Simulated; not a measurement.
# C₄H₅F₃: a spread of methods and bases, part 2 of 2

Gaussian basis; the settings change from run to run. The steps go on from the part before.

### 8 r2SCAN50/def2-mTZVP

Set apart from the defaults: multiplicity 3, coordinates scaled by 1.12, D4 dispersion, relativity set to scalar, high accuracy.

File in.yaml:

```yaml
crystal:
  periodic: [false, false, false]
  atoms:
    - {symbol: F, position_ang: [-1.881383, 0.613829, 1.185931]}
    - {symbol: C, position_ang: [-0.597633, 0.955289, 0.417137]}
    - {symbol: C, position_ang: [-0.532043, 0.152592, -1.104090]}
    - {symbol: C, position_ang: [0.441396, -1.097933, -0.398621]}
    - {symbol: C, position_ang: [0.716917, -0.046064, 0.916737]}
    - {symbol: F, position_ang: [2.028993, 0.711557, 0.778589]}
    - {symbol: F, position_ang: [0.663189, -0.615792, 2.303939]}
    - {symbol: H, position_ang: [-0.410031, 2.162107, 0.465774]}
    - {symbol: H, position_ang: [-1.621422, -0.177849, -1.540339]}
    - {symbol: H, position_ang: [0.064739, 0.809191, -1.942167]}
    - {symbol: H, position_ang: [-0.222803, -2.059547, -0.047020]}
    - {symbol: H, position_ang: [1.436209, -1.469204, -0.997679]}
basis:
  gaussian: {orbitals: def2-mTZVP}
magnetization: {spin_polarized: true, initial_magnetization: 2}
hamiltonian: {xc: {name: r2SCAN50}, dispersion: d4, pseudopotentials: {relativity: scalar}}
accuracy: high
```

Run with:

```sh
$ dft run in.yaml --threads 4 --pin off --events-out ev --progress --plain --max-ram 11315MiB
```

The log of the run:

```text
Functional definition: r2SCAN50
  name "r2SCAN50"
  cite "Bursch, Neugebauer, Ehlert & Grimme, J. Chem. Phys. 156, 134105 (2022) doi:10.1063/5.0086040"
  cite "Furness, Kaplan, Ning, Perdew & Sun, J. Phys. Chem. Lett. 11, 8208 (2020) doi:10.1021/acs.jpclett.0c02405"
  cite "Furness, Kaplan, Ning, Perdew & Sun, J. Phys. Chem. Lett. 11, 9248 (2020) doi:10.1021/acs.jpclett.0c03077"
  parent r2scan
  parameter a = 0.5
  parameter k0 = 0.174
  parameter k1 = 0.065
  parameter a1 = 4.9479
  exchange = (1 - a)*r2scan_x(k0 = k0, k1 = k1, a1 = a1) + a*exact_x
  correlation = r2scan_c
3158 factors; integrals over basis functions are off by at most 1.5e-8 eV
mean field evaluation 1: about -12367.0540 eV, gradient 3.4e1 eV
mean field evaluation 2: about -12362.9192 eV, gradient 5.1e1 eV
mean field evaluation 4: about -12371.4899 eV, gradient 3.2e0 eV
mean field evaluation 8: about -12371.6824 eV, gradient 4.1e-1 eV
mean field evaluation 16: about -12371.7034 eV, gradient 6.2e-2 eV
mean field evaluation 32: about -12371.7042 eV, gradient 2.4e-3 eV
mean field evaluation 64: about -12371.7042 eV, gradient 2.7e-6 eV
mean field evaluation 96: about -12371.4923 eV, gradient 1.1e0 eV
mean field -12371.70423313 eV, -454.6517447253 hartree, gradient 7.1e-8 eV, S^2 2.014155; 6 other end points of the search recorded, 0 dependent functions left out
reference -12371.70423447 eV, -454.6517447746 hartree; 29, 27 occupied and 119, 121 virtual orbitals, 3158 factors
Total energy: -12371.77667149 eV, -454.6544067858 hartree
Relativity: scalar
```

Wall time 44 s (4 threads of Intel Xeon Platinum 8259CL at 2.50GHz, shared host); peak memory 1.2 GiB.

⟨S²⟩ 2.014.

### 9 wB97/def2-TZVPP

Options: high accuracy, the search for lower states set to off.

File in.yaml:

```yaml
crystal:
  periodic: [false, false, false]
  atoms:
    - {symbol: F, position_ang: [-1.679806, 0.548062, 1.058867]}
    - {symbol: C, position_ang: [-0.533601, 0.852936, 0.372444]}
    - {symbol: C, position_ang: [-0.475039, 0.136243, -0.985794]}
    - {symbol: C, position_ang: [0.394103, -0.980297, -0.355912]}
    - {symbol: C, position_ang: [0.640105, -0.041129, 0.818515]}
    - {symbol: F, position_ang: [1.811601, 0.635318, 0.695169]}
    - {symbol: F, position_ang: [0.592133, -0.549814, 2.057089]}
    - {symbol: H, position_ang: [-0.366099, 1.930452, 0.415870]}
    - {symbol: H, position_ang: [-1.447699, -0.158794, -1.375303]}
    - {symbol: H, position_ang: [0.057803, 0.722492, -1.734078]}
    - {symbol: H, position_ang: [-0.198931, -1.838881, -0.041982]}
    - {symbol: H, position_ang: [1.282329, -1.311789, -0.890785]}
basis:
  gaussian: {orbitals: def2-TZVPP}
hamiltonian: {xc: {name: wB97}}
accuracy: high
scf: {lower_state_search: off}
output: {forces: true}
```

Launched as before.

The log of the run:

```text
Functional definition: wB97
  name "wB97"
  cite "Chai & Head-Gordon, J. Chem. Phys. 128, 084106 (2008) doi:10.1063/1.2834918"
  cite "Becke, J. Chem. Phys. 107, 8554 (1997) doi:10.1063/1.475007"
  parameter omega = 0.4/bohr
  parameter cx1 = 1.13116
  parameter cx2 = -2.74915
  parameter cx3 = 12.0900
  parameter cx4 = -5.71642
  parameter css1 = -2.55352
  parameter css2 = 11.8926
  parameter css3 = -26.9452
  parameter css4 = 17.0927
  parameter cos1 = 3.99051
  parameter cos2 = -17.0066
  parameter cos3 = 1.07292
  parameter cos4 = 8.88211
  # The coefficients of nought are those of the uniform gas.
  exchange = spin_sum(e_x_unif_sr(omega)*poly(b97_u_x, 1, cx1, cx2, cx3, cx4)) + exact_x_lr(omega)
  correlation = spin_sum(e_c_pw_same_spin*poly(b97_u_same, 1, css1, css2, css3, css4))
      + integral(e_c_pw_opposite_spin*poly(b97_u_opposite, 1, cos1, cos2, cos3, cos4))
these checks for a lower state are left out or cut short: stability, starts, cluster_reference, orbital_swaps, neighbouring_geometries, increment
5097 factors; integrals over basis functions are off by at most 1.4e-8 eV
749 factors; integrals over basis functions are off by at most 2.7e-9 eV
mean field evaluation 1: about -12379.1493 eV, gradient 4.6e1 eV
mean field evaluation 2: about -12380.9172 eV, gradient 3.9e1 eV
mean field evaluation 4: about -12382.9554 eV, gradient 2.4e0 eV
mean field evaluation 8: about -12382.9570 eV, gradient 1.2e-1 eV
mean field evaluation 16: about -12382.9570 eV, gradient 9.1e-5 eV
mean field -12382.95704709 eV, -455.0652780107 hartree, gradient 8.0e-8 eV, S^2 0.000000; 0 other end points of the search recorded, 0 dependent functions left out
the calculation of the forces begins
reference -12382.95704613 eV, -455.0652779755 hartree; 28, 28 occupied and 259, 259 virtual orbitals, 5097 factors
Total energy: -12382.95704613 eV, -455.0652779755 hartree
Atom 0 at    -1.679806     0.548062     1.058867 Å, force    -0.351054    -0.118688     0.208355 eV/Å
Atom 1 at    -0.533601     0.852936     0.372444 Å, force     0.301840     0.166555    -0.174039 eV/Å
Atom 2 at    -0.475039     0.136243    -0.985794 Å, force    -0.002354     0.008597    -0.075734 eV/Å
Atom 3 at     0.394103    -0.980297    -0.355912 Å, force    -0.009367    -0.110798    -0.038622 eV/Å
Atom 4 at     0.640105    -0.041129     0.818515 Å, force    -0.303327    -0.027797    -0.332166 eV/Å
Atom 5 at     1.811601     0.635318     0.695169 Å, force     0.378113     0.226405    -0.051841 eV/Å
Atom 6 at     0.592133    -0.549814     2.057089 Å, force    -0.033711    -0.179884     0.420860 eV/Å
Atom 7 at    -0.366099     1.930452     0.415870 Å, force     0.012896     0.007905     0.000458 eV/Å
Atom 8 at    -1.447699    -0.158794    -1.375303 Å, force    -0.003385    -0.005123     0.016965 eV/Å
Atom 9 at     0.057803     0.722492    -1.734078 Å, force     0.008416     0.001536     0.010584 eV/Å
Atom 10 at    -0.198931    -1.838881    -0.041982 Å, force    -0.006698     0.010585     0.014883 eV/Å
Atom 11 at     1.282329    -1.311789    -0.890785 Å, force     0.008630     0.020706     0.000298 eV/Å
Dipole moment:    -0.032215    -0.022314    -0.537710 e Å
Checks for a lower state left out: stability, starts, cluster_reference, orbital_swaps, neighbouring_geometries, increment
```

It took 37 s on 4 threads of Intel Xeon Platinum 8259CL at 2.50GHz, shared host; peak memory 2.2 GiB.

Largest force 0.459 eV/Å, dipole 2.59 D.

### 10 r2SCAN/aug-pcseg-2

This run has multiplicity 3, restricted open-shell orbitals, atoms shaken by 0.15 Å, a point charge of -1.00 e beside it, the search for lower states set to full.

File in.yaml:

```yaml
crystal:
  periodic: [false, false, false]
  atoms:
    - {symbol: F, position_ang: [-1.574984, 0.366312, 0.858402]}
    - {symbol: C, position_ang: [-0.346631, 0.909297, 0.140270]}
    - {symbol: C, position_ang: [-0.588612, -0.080043, -1.041381]}
    - {symbol: C, position_ang: [0.462216, -1.301112, -0.431598]}
    - {symbol: C, position_ang: [0.694586, 0.349419, 0.819728]}
    - {symbol: F, position_ang: [1.705070, 0.759311, 0.607880]}
    - {symbol: F, position_ang: [0.667531, -0.527602, 2.166795]}
    - {symbol: H, position_ang: [-0.611163, 1.957683, 0.426241]}
    - {symbol: H, position_ang: [-1.383829, 0.036976, -1.191748]}
    - {symbol: H, position_ang: [0.097608, 0.940621, -1.791409]}
    - {symbol: H, position_ang: [-0.211022, -1.748035, -0.331179]}
    - {symbol: H, position_ang: [1.479181, -1.441347, -0.837836]}
basis:
  gaussian: {orbitals: aug-pcseg-2, point_charges: [{charge: -1.00, position_ang: [6.131, -0.652, -0.434]}]}
magnetization: {spin_polarized: false, initial_magnetization: 2}
hamiltonian: {xc: {name: r2SCAN}}
scf: {lower_state_search: full}
output: {forces: true}
```

The command is unchanged.

The log of the run:

```text
Functional definition: r2SCAN
  name "r2SCAN"
  cite "Furness, Kaplan, Ning, Perdew & Sun, J. Phys. Chem. Lett. 11, 8208 (2020) doi:10.1021/acs.jpclett.0c02405"
  cite "Furness, Kaplan, Ning, Perdew & Sun, J. Phys. Chem. Lett. 11, 9248 (2020) doi:10.1021/acs.jpclett.0c03077"
  parent r2scan
  parameter k0 = 0.174
  parameter k1 = 0.065
  parameter a1 = 4.9479
  exchange = r2scan_x(k0 = k0, k1 = k1, a1 = a1)
  correlation = r2scan_c
1706 factors; their error is unknown
mean field evaluation 1: about -12348.6111 eV, gradient 7.5e1 eV
mean field evaluation 2: about -12299.8035 eV, gradient 1.5e2 eV
mean field evaluation 4: about -12359.1479 eV, gradient 3.7e1 eV
mean field evaluation 8: about -12363.1802 eV, gradient 1.9e0 eV
mean field evaluation 16: about -12363.1188 eV, gradient 5.3e-1 eV
mean field evaluation 32: about -12348.5339 eV, gradient 7.5e1 eV
mean field evaluation 64: about -12347.6895 eV, gradient 7.1e1 eV
mean field evaluation 96: about -12036.0470 eV, gradient 2.9e2 eV
mean field evaluation 128: about -12131.4355 eV, gradient 2.7e2 eV
mean field evaluation 160: about -12115.1815 eV, gradient 2.5e2 eV
mean field evaluation 192: about -12093.5604 eV, gradient 2.4e2 eV
mean field evaluation 224: about -12128.7452 eV, gradient 2.7e2 eV
mean field evaluation 256: about -12114.2972 eV, gradient 2.8e2 eV
mean field evaluation 288: about -12363.1930 eV, gradient 4.8e-1 eV
mean field evaluation 320: about -12363.1762 eV, gradient 2.3e0 eV
mean field evaluation 352: about -12363.1887 eV, gradient 1.3e0 eV
mean field evaluation 384: about -12363.1989 eV, gradient 2.3e-1 eV
mean field evaluation 416: about -12363.1988 eV, gradient 2.6e-1 eV
mean field evaluation 448: about -12363.1990 eV, gradient 2.5e-1 eV
mean field evaluation 480: about -12363.1930 eV, gradient 4.9e-1 eV
mean field evaluation 512: about -12363.1932 eV, gradient 3.0e-1 eV
mean field -12363.11913903 eV, -454.3362483362 hartree, gradient 4.1e-5 eV, S^2 2.000000; 13 other end points of the search recorded, 0 dependent functions left out
the calculation of the forces begins
reference -12363.11918178 eV, -454.3362499071 hartree; 29, 27 occupied and 408, 410 virtual orbitals, 1706 factors
Total energy: -12363.11918178 eV, -454.3362499071 hartree
Atom 0 at    -1.574984     0.366312     0.858402 Å, force    -0.695550     0.155979     1.087895 eV/Å
Atom 1 at    -0.346631     0.909297     0.140270 Å, force    -5.813805    -1.524634     2.016181 eV/Å
Atom 2 at    -0.588612    -0.080043    -1.041381 Å, force    26.499333     2.136450     2.040661 eV/Å
Atom 3 at     0.462216    -1.301112    -0.431598 Å, force    13.159009    13.862096    -6.746096 eV/Å
Atom 4 at     0.694586     0.349419     0.819728 Å, force   -11.335280    -4.702472     8.413034 eV/Å
Atom 5 at     1.705070     0.759311     0.607880 Å, force    16.926754     5.537986    -2.221512 eV/Å
Atom 6 at     0.667531    -0.527602     2.166795 Å, force    -0.083133     1.280323    -3.493604 eV/Å
Atom 7 at    -0.611163     1.957683     0.426241 Å, force     1.057441    -0.200434    -1.701231 eV/Å
Atom 8 at    -1.383829     0.036976    -1.191748 Å, force   -20.805167     1.142148    -4.669380 eV/Å
Atom 9 at     0.097608     0.940621    -1.791409 Å, force    -1.612177    -3.510023     0.794206 eV/Å
Atom 10 at    -0.211022    -1.748035    -0.331179 Å, force   -16.340509   -14.244477     3.919909 eV/Å
Atom 11 at     1.479181    -1.441347    -0.837836 Å, force    -0.863066     0.059025     0.588661 eV/Å
Dipole moment:     0.538439     0.161719    -0.644048 e Å
```

It took 5.8 min on 4 threads of Intel Xeon Platinum 8259CL at 2.50GHz, shared host; peak memory 3.1 GiB.

Largest force 26.664 eV/Å, dipole 4.11 D.

### 11 The runs in one table

```tsv
level	charge	multiplicity	geometry	functions	energy (eV)	time
LC-wPBE/6-31++G**	0	3	relaxed, point charge	163	-12365.414	26 s
PBEsol/def2-mTZVPP	1	2	scaled	173	-12307.329	8 s
RPA/6-31++G**	0	1	shaken	163	-12341.371	8 s
CAM-B3LYP/def2-mTZVPP	0	1	relaxed	173	-12380.332	2.4 s
r2SCAN/ANO-RCC-VTZP	0	1	relaxed	280	-12388.250	5.3 min
SPW92/def2-TZVPD	0	1	relaxed	313	-12294.136	3.8 s
r2SCAN50/def2-mTZVP	0	3	scaled	148	-12371.777	44 s
wB97/def2-TZVPP	0	1	relaxed	287	-12382.957	37 s
r2SCAN/aug-pcseg-2	0	3	shaken, point charge	437	-12363.119	5.8 min
```

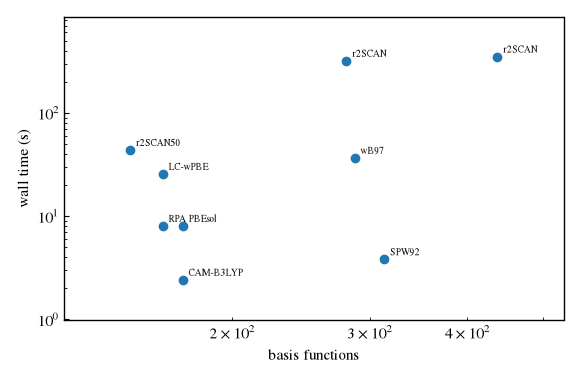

Wall time against the number of basis functions (shared host).

### 12 What came out

This closing draws on all 2 parts.

| quantity | value |
| --- | --- |
| runs | 9 |
| quickest | CAM-B3LYP/def2-mTZVPP, 2.4 s |
| slowest | r2SCAN/aug-pcseg-2, 5.8 min |
| spread of total energies, same state and geometry | 94.1 eV |
| dipole, same state and geometry | 2.54 to 2.59 D |

In words: r2SCAN/aug-pcseg-2 took 145 times as long as CAM-B3LYP/def2-mTZVPP. The jobs differ in tasks and options as well as level. Total energies at one charge and spin differ by 94 eV between levels, so only differences within one level mean anything. At the PBE0-D4/def2-TZVP geometry and in the same state, the sound runs without point charges leave forces up to 0.65 eV/Å (SPW92/def2-TZVPD). At that geometry and state the dipole changes by 2 % between the lowest and highest value.
